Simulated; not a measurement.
# Neighbours in YTl, shell by shell

YTl (space group Pm3̄m, No. 221), a = 3.735 Å. Cell and atoms were relaxed with PBEsol.

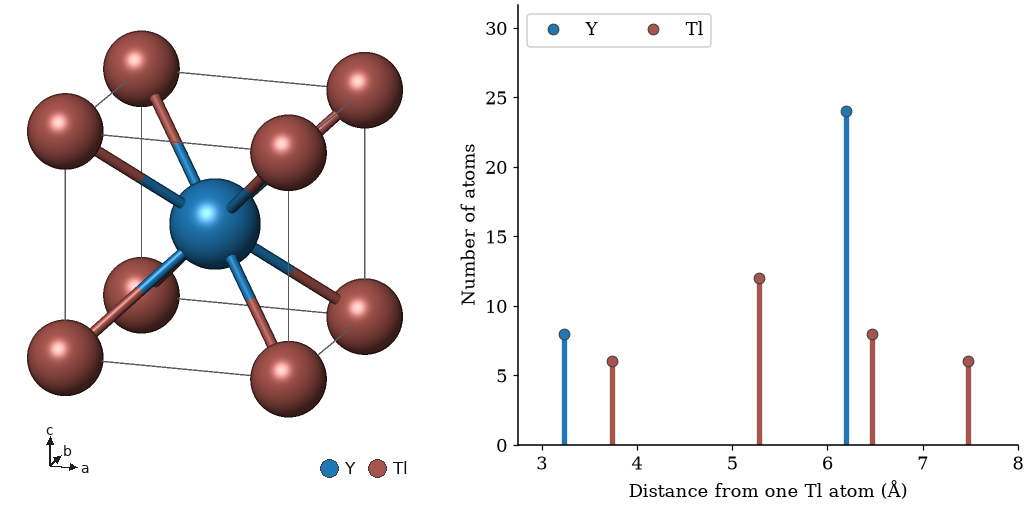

Counting outward from one Tl, the atoms come in shells: 8 Y at 3.24 Å, 6 Tl at 3.74 Å, 12 Tl at 5.28 Å and 24 Y at 6.19 Å. These are the distances at which a pair distribution function of the crystal peaks. The nearest other Tl atoms lie 3.74 Å away, 1.15 times as far as the first shell.

```
distance (Å)  element  atoms
       3.235        Y      8
       3.735       Tl      6
       5.283       Tl     12
       6.195        Y     24
       6.470       Tl      8
       7.471       Tl      6
```

Cost of the run (cell relaxation, PBEsol, YTl, 2 atoms, k-mesh 12×12×12, cutoff 420 eV): 3.7 s of wall time on 4 threads of Arm Neoverse V2, shared host.
